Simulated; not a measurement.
# SrFeO₃: crystal structure

SrFeO₃ in the tetragonal space group P4/mmm; a = 3.789 Å and c = 3.731 Å. The picture shows the structure after relaxing cell and atoms with PBEsol with D3(BJ) dispersion.

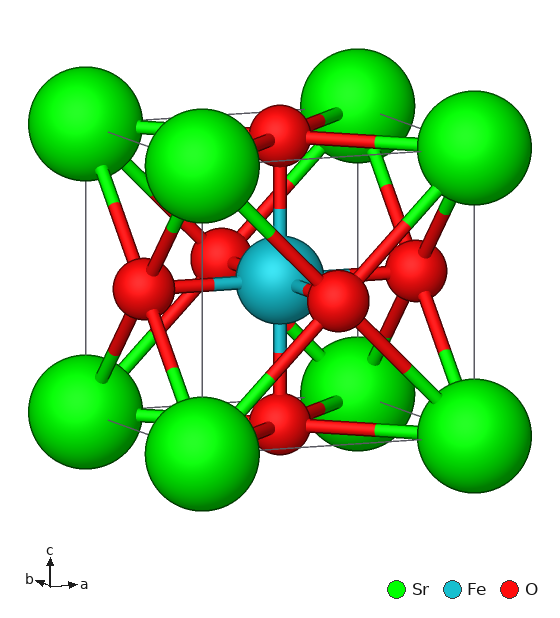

An atom on a face belongs half to this cell, one on an edge a quarter and one at a corner an eighth, since the neighbouring cells share it. That gives:

| element | place | drawn | share of each | atoms |
| --- | --- | --- | --- | --- |
| Sr | at a corner | 8 | 1/8 | 1 |
| Fe | inside | 1 | 1 | 1 |
| O | on a face | 6 | 1/2 | 3 |

So the cell holds 1 Sr, 1 Fe and 3 O, which is one formula unit of SrFeO₃.

Its volume is 53.57 Å³ and the atoms in it weigh 191.46 u, so the density is 191.46 × 1.6605 / 53.57 = 5.94 g/cm³.

The structure is taken as given: this run doesn't tell whether it is the form that the compound takes at room conditions.

Run time: 39 s on 8 threads of Arm Neoverse V2, shared host (cell relaxation, PBEsol+D3(BJ), spin-polarised, SrFeO3, 10 atoms, k-mesh 4×8×8, cutoff 420 eV).
